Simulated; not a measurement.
## SnTe (F-43m): the cell at rest

Aim: bring SnTe (F-43m) to small forces and stress, as phonons need.

Program: an electronic-structure code. Level of theory: DFT PBEsol, scalar-relativistic, plane waves, PAW; PAW set soft_1. Results are calculated unless marked as measured.

**1. Set-up**

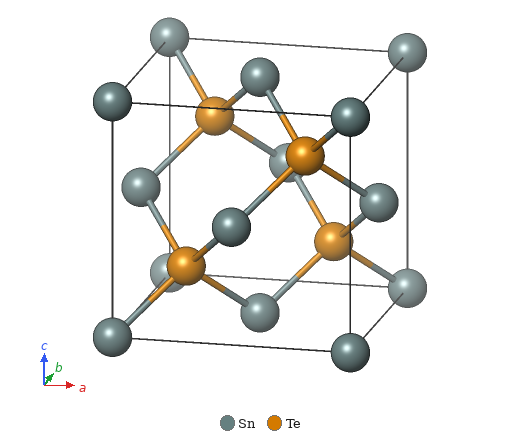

Start, viewed slightly off an axis; tin teal, tellurium orange. This picture shows the conventional cell, with its axes. Bonds to atoms that aren't drawn are left out. Some periodic images of atoms are drawn too.

**2. Probe on a coarse mesh**

A quick single point on a coarse mesh tells whether the cell has a gap and how far it is from rest, which sets the k mesh and smearing that follow.

input.yaml

```yaml
crystal:
  lattice:
    - [0.0, 3.611146, 3.611146]
    - [3.611146, 0.0, 3.611146]
    - [3.611146, 3.611146, 0.0]
  atoms:
    - { symbol: Sn, position: [0.0, 0.0, 0.0] }
    - { symbol: Te, position: [0.75, 0.75, 0.75] }
kpoints:
  mp_grid: { grid: [4, 4, 4] }
hamiltonian:
  xc: pbesol
  pseudopotentials: { kind: paw, paw: { folder: soft_1 }, xc_functional: pbe }
scf:
  occupations: { method: gaussian, width: 0.1 }
output:
  forces: true
  stress: true
  eigenvalues: true
```

Launch:

```sh
> dft run input.yaml --threads 4 --pin off --max-ram 10240MiB --backend cpu --events-out ev --progress --plain --runs-dir out
```

Numbers of over 12 decimals in the logs are rounded to 6 here.

Output:

```text
Engine: dft, x86_64-unknown-linux-gnu
Pseudopotentials: kind: paw
Pseudopotential: Sn, paw, valence charge 14, recommended cutoff 420 eV (normal), soft_1/Sn.paw
Pseudopotential: Te, paw, valence charge 16, recommended cutoff 420 eV (normal), soft_1/Te.paw
Functional definition: PBEsol
  exchange = pbesol_x
  correlation = pbesol_c
Crystal: 2 atoms, lattice volume = 94.181 Å³
[...]
P = ⅓ Tr σ = -1.6934 GPa (-16.934 kbar)
--- Band table (eV; the first three rows and the last of 8) ---
  k-point 0: bands = [... 11 lower, -0.3734, 2.9056, 2.9056, 2.9056, 5.8483, 5.8483, 5.8483, 8.8168]
  k-point 1: bands = [... 11 lower, -1.3429, 2.6065, 2.6065, 2.9677, 6.3400, 6.3400, 6.5565, 10.0965]
  k-point 2: bands = [... 11 lower, -2.1686, 2.3751, 2.3751, 2.7743, 6.6443, 6.6443, 8.2060, 10.3866]
  k-point 7: bands = [... 11 lower, -2.5041, 1.4506, 1.5393, 4.8608, 6.1664, 7.0345, 7.9432, 10.0833]
[key lines of the parts left out:]
SCF converged after 8 iterations
Free energy (F): -12851.285035 eV
Fermi energy:    4.909704 eV
```

Wall time 1.7 s (4 threads of Intel Xeon 6975P-C (Granite Rapids), shared host); peak memory 0.39 GiB; 4 s of CPU time.

A gap read on the k-mesh alone can miss the band edges.

This step gave:

```yaml
pressure: -1.693 GPa
volume_per_atom: 47.09 Å³
gap_on_the_k_mesh: 0.05083 eV
direct_gap_on_mesh: 0.7680 eV
```

The coarse mesh shows a gap of 0.05 eV and a pressure of -1.7 GPa.

**3. Bringing the structure to rest, k-mesh 8×8×8, smearing width 0.01 eV**

The cell and atoms are relaxed, since residual forces and stress would shift the frequencies.

input.yaml, the sections that differ from step 2:

```yaml
kpoints:
  mp_grid: { grid: [8, 8, 8] }
scf:
  occupations: { method: gaussian, width: 0.01 }
relax:
  adjacent_minimum: "off"
  f_tol: 0.005
  max_steps: 80
  cell: { stress_tol: 0.05 }
# crystal, hamiltonian, output: as in step 2
```

Output:

```text
[...]
Crystal: 2 atoms, lattice volume = 94.181 Å³
Basis set: ecut = 420 eV, 1837 PW (Γ), exchange–correlation on 72×72×72 points (8 copies of the dense FFT grid, shifted against one another)
Bands: 19, of which v1, the nominal top of the filled ones, is band 15 counted from 1 (14 counted from 0)
Symmetry: 24 space group operations
[...]
k-points: 29 of 512 (time reversal used)
[...]
SCF iter   1: F=—  HF=-12851.325840 eV  |F-HF|=—  |Δ(HF+E_count)|=         —  Δρ=1.19e-2  dr2=2.62e-1  ethr=3.10e-3  ⟨swp⟩=7.8  Hψ=3204  notcnv=0
[...]
SCF iter   7: F=-12851.270496 eV  HF=-12851.270496 eV  |F-HF|=1.26e-8  |Δ(HF+E_count)|=   2.67e-7  Δρ=3.90e-6  dr2=1.60e-8  ethr=3.33e-10  ⟨swp⟩=7.4  Hψ=2719  notcnv=0
SCF 1 converged in 7 iterations: F = -12851.270496 eV  dr2 = 1.60e-8
[...]
relax step   1: F+E_penalty+E_count = -12851.27049620 eV  Δ(F+E_penalty+E_count) = +0.000e0 eV  max|allowed force component| = 6.661e-16 eV/Å  Δτ_max = 0.0000 Å  P = -1.366 GPa  Ω = 94.181 Å³  (7 SCF iters, dr2 threshold 1.00e-7 eV, accepted)
Crystal: 2 atoms, lattice volume = 89.181 Å³
Basis set: ecut = 420 eV, 1807 PW (Γ), exchange–correlation on 72×72×72 points (8 copies of the dense FFT grid, shifted against one another)
[...]
iter 1 solved again at ethr=1.38e-5 eV; its pass at ethr=3.10e-3 eV (dr2=4.15e-3 eV) is discarded
[...]
SCF iter   5: F=-12851.295830 eV  HF=-12851.295830 eV  |F-HF|=5.51e-8  |Δ(HF+E_count)|=   9.83e-7  Δρ=5.83e-6  dr2=5.02e-8  ethr=6.67e-10  ⟨swp⟩=7.3  Hψ=2766  notcnv=0
SCF 2 converged in 5 iterations: F = -12851.295830 eV  dr2 = 5.02e-8
relax step   2: F+E_penalty+E_count = -12851.29583034 eV  Δ(F+E_penalty+E_count) = -2.533e-2 eV  max|allowed force component| = 7.031e-16 eV/Å  Δτ_max = 0.0000 Å  P = -0.166 GPa  Ω = 89.181 Å³  energy of the carried Pulay correction = +4.043e-4 eV  (5 SCF iters, dr2 threshold 2.00e-7 eV, accepted)
Crystal: 2 atoms, lattice volume = 88.531 Å³
Basis set: ecut = 420 eV, 1759 PW (Γ), exchange–correlation on 72×72×72 points (8 copies of the dense FFT grid, shifted against one another)
[...]
SCF iter   4: F=-12851.296157 eV  HF=-12851.296157 eV  |F-HF|=3.46e-8  |Δ(HF+E_count)|=   2.73e-7  Δρ=5.87e-6  dr2=4.06e-8  ethr=2.30e-10  ⟨swp⟩=7.0  Hψ=2712  notcnv=0
SCF 3 converged in 4 iterations: F = -12851.296157 eV  dr2 = 4.06e-8
relax step   3: F+E_penalty+E_count = -12851.29615693 eV  Δ(F+E_penalty+E_count) = -3.266e-4 eV  max|allowed force component| = 6.291e-16 eV/Å  Δτ_max = 0.0000 Å  P = +0.034 GPa  Ω = 88.531 Å³  energy of the carried Pulay correction = +4.597e-4 eV  (4 SCF iters, dr2 threshold 6.89e-8 eV, accepted)
[...]
SCF iter   6: F=-12851.295707 eV  HF=-12851.295707 eV  |F-HF|=1.46e-11  |Δ(HF+E_count)|=  2.33e-10  Δρ=9.14e-8  dr2=7.86e-12  ethr=1.00e-12  ⟨swp⟩=7.8  Hψ=2958  notcnv=0
SCF 4 converged in 6 iterations: F = -12851.295707 eV  dr2 = 7.86e-12
relax step   4: F+E_penalty+E_count = -12851.29570733 eV  Δ(F+E_penalty+E_count) = +4.496e-4 eV  max|allowed force component| = 5.181e-16 eV/Å  Δτ_max = 0.0000 Å  P = +0.032 GPa  Ω = 88.531 Å³  stress off target by 3.20e-2 GPa  SCF on the basis re-selected at this cell (its energy is not comparable with the rows above)  (6 SCF iters)
basis re-selected at this cell: Δ(F+E_penalty+E_count) = +4.496e-4 eV, ΔP = -0.002 GPa vs the last step (what re-selecting the basis moved, of the pressure what is left beyond the Pulay correction that the steps carried, after the strain that the cell walked since its last selection, with what the two solves' SCF thresholds leave and, on support functions, any second-order correction that the steps lacked; it is no m [...]
SCF converged after 6 iterations
Free energy (F): -12851.295707 eV
[...]
Internal energy: -12851.295641 eV  (E = F + TS)
E sigma→0 (E₀):  -12851.295674 eV
Entropy (-TS):   -0.000066 eV (-0.033 meV/atom)
Fermi energy:    5.563745 eV
[...]
--- Stress (GPa, compression-positive) ---
        0.032049      -0.000000      -0.000000
       -0.000000       0.032049      -0.000000
       -0.000000       0.000000       0.032049
  P = ⅓ Tr σ = 0.0320 GPa (0.320 kbar)
--- Band table (eV; the first three rows and the last of 29) ---
  k-point 0: bands = [... 11 lower, 0.4709, 3.4390, 3.4390, 3.4390, 6.4682, 6.4682, 6.4682, 9.4745]
  k-point 1: bands = [... 11 lower, 0.0787, 3.3313, 3.3313, 3.5580, 6.5957, 6.6455, 6.6455, 10.0006]
  k-point 2: bands = [... 11 lower, -0.7054, 3.1110, 3.1110, 3.5691, 6.9969, 6.9969, 7.2802, 10.7927]
  k-point 28: bands = [... 11 lower, -2.0306, 1.8432, 1.9395, 5.6253, 6.8996, 7.6809, 8.6354, 10.8845]
--- Relaxed structure (3 steps of the walk, 3 accepted, 1 SCFs on fresh bases) ---
  F+E_penalty+E_count = -12851.29570733 eV   max|allowed force component| = 5.181e-16 eV/Å   (the final SCF, on the basis selected at the relaxed cell)
  cell:  # Å, volume = 88.5308 Å³
    - [0, 3.537432, 3.537432]
    - [3.537432, 0, 3.537432]
    - [3.537432, 3.537432, 0]
  atoms:
    - { symbol: Sn, position: [0, 0, 0] }
    - { symbol: Te, position: [0.75, 0.75, 0.75] }
```

It took 6.3 s on 4 threads; peak memory 0.48 GiB.

The steps of the relaxation:

```tsv
step	energy less that of the first step (eV)	largest force component (eV/Å)	pressure (GPa)	volume (Å³)
1	0.0000	0.0000	-1.37	94.18
2	-0.0253	0.0000	-0.17	89.18
3	-0.0257	0.0000	0.03	88.53
4*	-0.0252	0.0000	0.03	88.53
```

Relaxation steps marked * repeat the geometry before them on a plane-wave basis chosen anew for their cell, so energy and pressure can jump there.

Forces are held to the 24 operations that the run works with; a distortion that breaks them can't arise in this run.

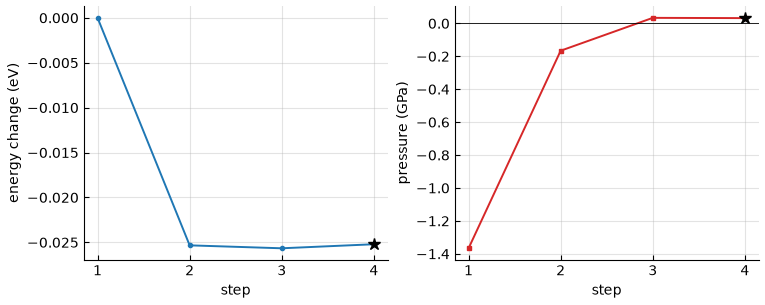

Energy and pressure along the relaxation. Stars mark steps on a basis chosen anew.

```tsv
conventional cell, symmetrised	before	after	change
a (Å)	7.222	7.075	-2.0 %
b (Å)	7.222	7.075	-2.0 %
c (Å)	7.222	7.075	-2.0 %
volume (Å³/atom)	47.09	44.27	-6.0 %
```

The relaxed structure:

```
Sn Te
1.0
     0.00000    3.53743    3.53743
     3.53743    0.00000    3.53743
     3.53743    3.53743    0.00000
Sn Te
1 1
Direct
  0.00000 0.00000 0.00000
  0.75000 0.75000 0.75000
```

This step gave:

```yaml
pressure: 0.03205 GPa
volume_per_atom: 44.27 Å³
gap_on_the_k_mesh: 0 eV
```

In this step the volume went from 47.09 to 44.27 Å³/atom.

**4. Bringing the structure to rest, k-mesh 10×10×10, smearing width 0.1 eV**

The relaxation is repeated from its end, on the mesh and smearing that suit the cell and gap now reached.

input.yaml, the sections that differ from step 3:

```yaml
crystal:
  lattice:
    - [0.0, 3.5374324016, 3.5374324016]
    - [3.5374324016, 0.0, 3.5374324016]
    - [3.5374324016, 3.5374324016, 0.0]
  atoms:
    - { symbol: Sn, position: [0.0, 0.0, 0.0] }
    - { symbol: Te, position: [0.75, 0.75, 0.75] }
kpoints:
  mp_grid: { grid: [10, 10, 10] }
scf:
  occupations: { method: gaussian, width: 0.1 }
# hamiltonian, output, relax: as in step 3
```

Output:

```text
[...]
Crystal: 2 atoms, lattice volume = 88.531 Å³
Basis set: ecut = 420 eV, 1759 PW (Γ), exchange–correlation on 72×72×72 points (8 copies of the dense FFT grid, shifted against one another)
Bands: 19, of which v1, the nominal top of the filled ones, is band 15 counted from 1 (14 counted from 0)
[... 1 set-up line as in the run before ...]
[...]
k-points: 47 of 1000 (time reversal used)
[...]
k-point 46: bands = [... 11 lower, -2.0597, 1.8498, 1.9381, 5.4946, 6.5703, 7.9760, 8.7037, 10.8432]
--- Relaxed structure (2 steps of the walk, 2 accepted, 1 SCFs on fresh bases) ---
[...]
cell:  # Å, volume = 88.8513 Å³
    - [0, 3.541696, 3.541696]
    - [3.541696, 0, 3.541696]
    - [3.541696, 3.541696, 0]
  atoms:
    - { symbol: Sn, position: [0, 0, 0] }
    - { symbol: Te, position: [0.750000, 0.750000, 0.750000] }
[key lines of the parts left out:]
SCF converged after 5 iterations
Free energy (F): -12851.294817 eV
Fermi energy:    5.510108 eV
P = ⅓ Tr σ = -0.0021 GPa (-0.021 kbar)
```

The job ended after 8 s (4 threads; peak memory 0.5 GiB).

Relaxation path:

```tsv
step	energy less that of the first step (eV)	largest force component (eV/Å)	pressure (GPa)	volume (Å³)
1	0.0000	0.0000	0.09	88.53
2	-0.0001	0.0000	0.00	88.85
3*	-0.0001	0.0000	0.00	88.85
```

Relaxation steps marked * repeat the geometry before them on a plane-wave basis chosen anew for their cell, so energy and pressure can jump there.

Forces are held to the 24 operations that the run works with; a distortion that breaks them can't arise in this run.

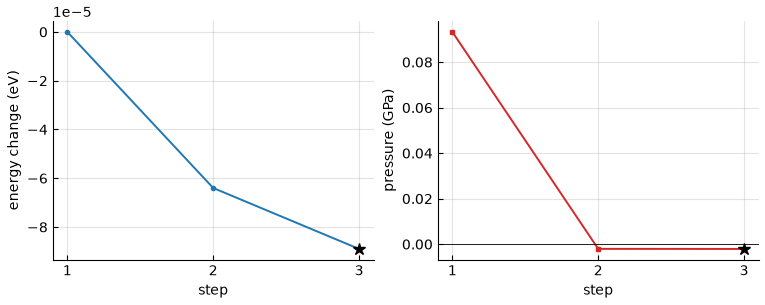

Energy and pressure along the relaxation. Stars mark steps on a basis chosen anew.

```tsv
conventional cell, symmetrised	before	after	change
a (Å)	7.075	7.083	+0.1 %
b (Å)	7.075	7.083	+0.1 %
c (Å)	7.075	7.083	+0.1 %
volume (Å³/atom)	44.27	44.43	+0.4 %
```

Final coordinates:

```cif
data_structure
_symmetry_space_group_name_H-M 'P 1'
_symmetry_Int_Tables_number 1
_cell_length_a 5.0087
_cell_length_b 5.0087
_cell_length_c 5.0087
_cell_angle_alpha 60.000
_cell_angle_beta 60.000
_cell_angle_gamma 60.000
_cell_volume 88.85
loop_
_atom_site_label
_atom_site_type_symbol
_atom_site_fract_x
_atom_site_fract_y
_atom_site_fract_z
_atom_site_occupancy
Sn1 Sn 0.00000 0.00000 0.00000 1
Te2 Te 0.75000 0.75000 0.75000 1
```

Numbers from this step:

| Quantity | Value |
| --- | --- |
| pressure | -0.002105 GPa |
| volume per atom | 44.43 Å³ |

In this step the volume went from 44.27 to 44.43 Å³/atom.

**5. Tight relaxation**

Phonons need a cell at rest on their own settings, so the relaxation is repeated with tight tolerances on forces and stress on the k mesh and occupations of the first response run.

input.yaml, the sections that differ from step 4:

```yaml
crystal:
  lattice:
    - [0.0, 3.5416960247, 3.5416960247]
    - [3.5416960247, 0.0, 3.5416960247]
    - [3.5416960247, 3.5416960247, 0.0]
  atoms:
    - { symbol: Sn, position: [0.0, 0.0, 0.0] }
    - { symbol: Te, position: [0.75, 0.75, 0.75] }
kpoints:
  mp_grid: { grid: [12, 12, 12] }
scf:
  occupations: { method: methfessel_paxton, width: 0.2 }
relax:
  adjacent_minimum: "off"
  f_tol: 0.001
  max_steps: 60
  cell: { stress_tol: 0.01 }
# hamiltonian, output: as in step 4
```

Output:

```text
[...]
Crystal: 2 atoms, lattice volume = 88.851 Å³
Basis set: ecut = 420 eV, 1807 PW (Γ), exchange–correlation on 72×72×72 points (8 copies of the dense FFT grid, shifted against one another)
Bands: 19, of which v1, the nominal top of the filled ones, is band 15 counted from 1 (14 counted from 0)
[... 1 set-up line as in the run before ...]
[...]
k-points: 72 of 1728 (time reversal used)
[...]
k-point 71: bands = [... 11 lower, -2.0572, 1.8257, 1.9215, 5.5871, 6.8575, 7.6497, 8.5970, 10.8416]
--- Relaxed structure (1 steps of the walk, 1 accepted, 1 SCFs on fresh bases) ---
[...]
cell:  # Å, volume = 88.8513 Å³
    - [0.0, 3.5416960247, 3.5416960247]
    - [3.5416960247, 0.0, 3.5416960247]
    - [3.5416960247, 3.5416960247, 0.0]
  atoms:
    - { symbol: Sn, position: [0.0, 0.0, 0.0] }
    - { symbol: Te, position: [0.75, 0.75, 0.75] }
[key lines of the parts left out:]
SCF converged after 6 iterations
Free energy (F): -12851.293289 eV
Fermi energy:    5.502435 eV
P = ⅓ Tr σ = 0.0055 GPa (0.055 kbar)
```

The job ended after 7.1 s (4 threads; peak memory 0.54 GiB).

Little changed from the start: no atom moved by 0.005 Å and no cell edge by 0.1 %.

Numbers from this step:

```
pressure : 0.005503 GPa
```

The forces vanish by symmetry and the pressure is 0.006 GPa, within the tolerances set. The cell now holds 44.43 Å³/atom.

**6. Outcome**

| Property | Result |
| --- | --- |
| space group after relaxation (within 0.01 Å) | F-43m |
| lattice constant a | 7.083 Å |
| lattice constant b | 7.083 Å |
| lattice constant c | 7.083 Å |
| volume per atom | 44.4 Å³ |

**Reading.** The forces vanish by symmetry and the pressure is 0.006 GPa, within the tolerances set. The cell now holds 44.43 Å³/atom. The relaxation keeps the symmetry of its start, so it says nothing on stability against lower symmetry. Spin-orbit coupling is left out, which can matter for the heavy elements here. The PAW files were made for PBE and serve the other functionals too.

[Logs are printed without paths, hosts, clocks, repeated set-up lines and the standing remarks that a program may print on its own settings, such as how far it seeks lower states.]

[Hosts, paths, dates, database ids (printed as entryN), source tags and the programs' standing remarks are cut or masked in the printed files.]
